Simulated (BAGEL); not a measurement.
# C3H4 (SMILES C1=CC1): HF/aug-cc-pVDZ (density fitting with cc-pvqz-jkfit)

Aim: the vertical ionisation energy of C3H4 at HF/aug-cc-pVDZ (density fitting with cc-pvqz-jkfit), from 2 runs. 

Program for the calculation: BAGEL 1.2.2.

**The experiment to reproduce.**

NIST CCCBDB quotes, for the gas: dipole moment 0.45 D.

The runs below are set against these values where they give the same quantity.

## (1) Starting point

The species is C3H4 (7 atoms), meant as a singlet with charge 0. SMILES: `C1=CC1`. Geometry: relaxed at PBE0-D4/def2-TZVP.

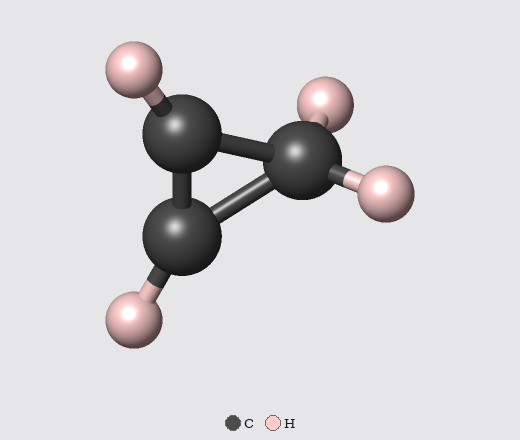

The structure, seen from a chosen angle (carbon dark grey, hydrogen pink).

## (2) The energy at HF/aug-cc-pVDZ (density fitting with cc-pvqz-jkfit)

Contents of input.json:

```json
{ "bagel": [

{
  "title": "molecule",
  "basis": "aug-cc-pvdz.json",
  "df_basis": "cc-pvqz-jkfit",
  "angstrom": true,
  "geometry": [
    { "atom": "C", "xyz": [      -0.752090,      -0.248530,      -0.376670 ] },
    { "atom": "C", "xyz": [       0.214970,       0.558440,      -0.641260 ] },
    { "atom": "C", "xyz": [       0.341100,      -0.196810,       0.646440 ] },
    { "atom": "H", "xyz": [      -1.695090,      -0.691520,      -0.647080 ] },
    { "atom": "H", "xyz": [       0.670660,       1.282600,      -1.294370 ] },
    { "atom": "H", "xyz": [       0.170440,       0.318020,       1.592540 ] },
    { "atom": "H", "xyz": [       1.050010,      -1.022200,       0.720390 ] }
  ]
},

{ "title": "hf" },

{ "title": "print", "file": "orbitals.molden", "orbitals": true }

]}
```

The basis set aug-cc-pVDZ is read from a file made from the Basis Set Exchange's data (not shown).

Launch:

```console
$ BAGEL_NUM_THREADS=1 BAGEL input.json > input.out
```

Output:

```text
* using 1 threads per process

  ===============================================================
  ===============================================================

  *** Geometry ***

  { "atom" : "C", "xyz" : [     -1.421244,     -0.469654,     -0.711803 ] },
  { "atom" : "C", "xyz" : [      0.406234,      1.055299,     -1.211806 ] },
  { "atom" : "C", "xyz" : [      0.644586,     -0.371917,      1.221595 ] },
  { "atom" : "H", "xyz" : [     -3.203256,     -1.306783,     -1.222804 ] },
  { "atom" : "H", "xyz" : [      1.267364,      2.423763,     -2.446005 ] },
  { "atom" : "H", "xyz" : [      0.322085,      0.600971,      3.009464 ] },
  { "atom" : "H", "xyz" : [      1.984231,     -1.931678,      1.361340 ] },

  Number of auxiliary basis functions:      522

  Since a DF basis is specified, we compute 2- and 3-index integrals:
    o Being stored without compression. Storage requirement is 0.046 GB

  Number of basis functions:      105
  Number of electrons      :       22

    * METHOD: MOLECULE                             0.29

  *** RHF ***

  === Nuclear Repulsion ===
    64.1124937117

      * DIIS with orbital gradients will be used.

  === RHF iteration (aug-cc-pvdz.json) ===
      0       -115.63309962          0.02089466           0.06
      1       -115.79382785          0.01246718           0.05
      2       -115.83517261          0.00154874           0.05
      3       -115.83647542          0.00023220           0.06
      4       -115.83649867          0.00006262           0.06
      5       -115.83650090          0.00002081           0.06
      6       -115.83650112          0.00000395           0.05
      7       -115.83650113          0.00000102           0.05
      8       -115.83650113          0.00000014           0.06
      9       -115.83650113          0.00000006           0.06
     10       -115.83650113          0.00000001           0.06
     11       -115.83650113          0.00000000           0.06
    * SCF iteration converged.

    * Permanent dipole moment:
           (    0.087323,    -0.050386,     0.165486) a.u.

    * METHOD: HF                                   0.82

    * METHOD: PRINT                                0.03

  ===============================================================
```

It took 1.3 s on 1 thread of Arm Neoverse V1, shared host.

## (3) The doublet cation, same level

Contents of hf.json:

```json
{ "bagel" : [

{
  "title" : "molecule",
  "basis" : "aug-cc-pvdz.json",
  "df_basis" : "cc-pvqz-jkfit",
  "angstrom" : true,
  "geometry" : [
    { "atom" : "C", "xyz" : [   -0.752090,   -0.248530,   -0.376670 ] },
    { "atom" : "C", "xyz" : [    0.214970,    0.558440,   -0.641260 ] },
    { "atom" : "C", "xyz" : [    0.341100,   -0.196810,    0.646440 ] },
    { "atom" : "H", "xyz" : [   -1.695090,   -0.691520,   -0.647080 ] },
    { "atom" : "H", "xyz" : [    0.670660,    1.282600,   -1.294370 ] },
    { "atom" : "H", "xyz" : [    0.170440,    0.318020,    1.592540 ] },
    { "atom" : "H", "xyz" : [    1.050010,   -1.022200,    0.720390 ] }
  ]
},
{ "title" : "uhf", "charge" : 1, "nopen" : 1 },
{ "title" : "print", "file" : "orbitals.molden", "orbitals" : true }

]}
```

The basis set aug-cc-pVDZ is read from a file made from the Basis Set Exchange's data (not shown).

Launch:

```console
$ BAGEL_NUM_THREADS=1 BAGEL hf.json > hf.out
```

Output:

```text
* using 1 threads per process

  ===============================================================
  ===============================================================

  *** Geometry ***

  { "atom" : "C", "xyz" : [     -1.421244,     -0.469654,     -0.711803 ] },
  { "atom" : "C", "xyz" : [      0.406234,      1.055299,     -1.211806 ] },
  { "atom" : "C", "xyz" : [      0.644586,     -0.371917,      1.221595 ] },
  { "atom" : "H", "xyz" : [     -3.203256,     -1.306783,     -1.222804 ] },
  { "atom" : "H", "xyz" : [      1.267364,      2.423763,     -2.446005 ] },
  { "atom" : "H", "xyz" : [      0.322085,      0.600971,      3.009464 ] },
  { "atom" : "H", "xyz" : [      1.984231,     -1.931678,      1.361340 ] },

  Number of auxiliary basis functions:      522

  Since a DF basis is specified, we compute 2- and 3-index integrals:
    o Being stored without compression. Storage requirement is 0.046 GB

  Number of basis functions:      105
  Number of electrons      :       22

    * METHOD: MOLECULE                             0.29

  *** Open-shell HF ***

  === Nuclear Repulsion ===
    64.1124937117

      * DIIS with orbital gradients will be used.

  === UHF iteration (aug-cc-pvdz.json) ===
      0       -115.39540960          0.02676737           0.10
      1       -115.50326179          0.01276129           0.11
      2       -115.51808360          0.00442242           0.11
      3       -115.52132325          0.00198919           0.11
      4       -115.52296968          0.00087803           0.11
      5       -115.52341784          0.00037358           0.11
      6       -115.52349477          0.00004624           0.11
      7       -115.52350031          0.00001502           0.11
      8       -115.52350252          0.00000569           0.11
      9       -115.52350332          0.00000145           0.11
     10       -115.52350341          0.00000041           0.11
     11       -115.52350344          0.00000025           0.11
     12       -115.52350345          0.00000017           0.11
     13       -115.52350346          0.00000010           0.11
     14       -115.52350346          0.00000007           0.11
     15       -115.52350346          0.00000003           0.11
     16       -115.52350346          0.00000001           0.11
    * SCF iteration converged.

    * S^2 (UHF) is 0.7597

    * Permanent dipole moment:
           (    0.165324,    -0.095390,     0.313317) a.u.

    * METHOD: UHF                                  2.00

    * METHOD: PRINT                                0.03

  ===============================================================
```

Run time: 2.5 s. Hardware: 1 thread of Arm Neoverse V1, shared host.

## (4) Summary of results

Level: HF/aug-cc-pVDZ (density fitting with cc-pvqz-jkfit).

| quantity | value |
| --- | --- |
| singlet C3H4: total energy | -115.83650 Eh |
| singlet C3H4: dipole moment | 0.49 D |
| singlet C3H4: HOMO energy | -9.73 eV |
| singlet C3H4: LUMO energy | 1.05 eV |
| singlet C3H4: HOMO–LUMO gap | 10.78 eV |
| doublet cation: total energy | -115.52350 Eh |
| doublet cation: ⟨S²⟩ | 0.760 |
| vertical ionisation energy (to the doublet cation) | 8.517 eV |

**Reading.** The vertical ionisation energy comes to 8.52 eV (822 kJ/mol). −ε(HOMO) before ionisation, 9.73 eV, is 1.21 eV above this ionisation energy. At HF/aug-cc-pVDZ: Experiment gives 0.45 D for the dipole moment (NIST CCCBDB), so the computed value is 0.04 D (9 %) too high.
